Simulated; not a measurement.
# ZrO₂: a phonon dispersion with imaginary modes

ZrO₂, cubic, space group Fm3̄m (No. 225), with a = 5.026 Å. The phonons were computed with LDA by density-functional perturbation theory on 4 × 4 × 4 wavevectors (a plane-wave cutoff of 420 eV and 8 × 8 × 8 k-points), at the computed lattice constants.

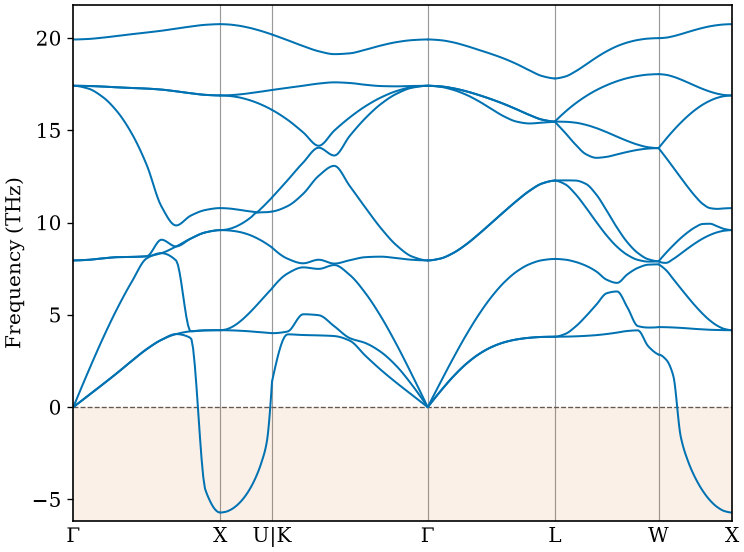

What lies below zero in the plot are imaginary frequencies. One branch dips below zero; the softest mode has 5.71i THz, at X. A static lattice of this kind isn't a minimum of the energy with LDA: displacing the atoms along the softest mode lowers it. In it O has 100 % of the kinetic energy. Whether the structure survives at higher temperature isn't settled by this: that takes anharmonic calculations.

Pure ZrO₂ takes this form only at high temperature.

Run time: 30 s on 8 threads of Arm Neoverse V2, shared host (DFPT phonons, LDA, ZrO2, 3 atoms, k-mesh 8×8×8, cutoff 420 eV, q-mesh 4×4×4).
